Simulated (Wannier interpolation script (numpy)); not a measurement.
# TiOs: orbital against spin Hall effect

TiOs in the cubic space group Pm3̄m, a = 3.080 Å. The sum runs over 80 × 80 × 80 k-points of a Wannier model, built from a PBE run with spin–orbit coupling in Quantum ESPRESSO on 5 × 5 × 5 points, with Fermi occupations at 300 K. Both curves are the component with angular momentum along z, current along x and field along y. The orbital current counts angular momentum about the atoms, in d and f shells and in the p shells of p-block atoms. Counting the metals' outer p shells too can change it greatly.

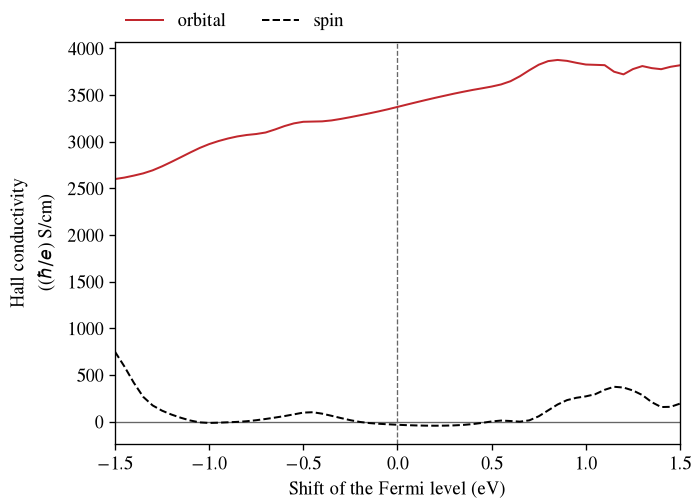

At the Fermi level the orbital Hall conductivity is 3370 (ħ/e) S/cm and the spin Hall conductivity −35 (ħ/e) S/cm. The spin curve passes near zero there, so the ratio of the two means little. The shift moves the filling alone; the bands stay those of the pure crystal. What impurities add to the effect isn't part of this sum.

Unless a measurement is named, the values are calculated.

Measured cost of this study's runs, whether or not they are used above (PBE, spin-orbit, TiOs, 2 atoms, cutoff 966 eV), on shared hosts:

| program | run | k-mesh | hardware | wall time |
| --- | --- | --- | --- | --- |
| Quantum ESPRESSO's pw.x | SCF | 7×7×7 | 2 MPI ranks of Arm Neoverse V2 | 24 s |
| Quantum ESPRESSO's pw.x | states at fixed density | 5×5×5 | 2 MPI ranks of Arm Neoverse V2 | 3.5 min |
| Wannier interpolation script | sums over meshes up to 80×80×80 | 5×5×5 | 2 threads of Arm Neoverse V2 | 62 s |

Each time is that of one step. Some steps read the files of earlier runs, which need not all be listed here.
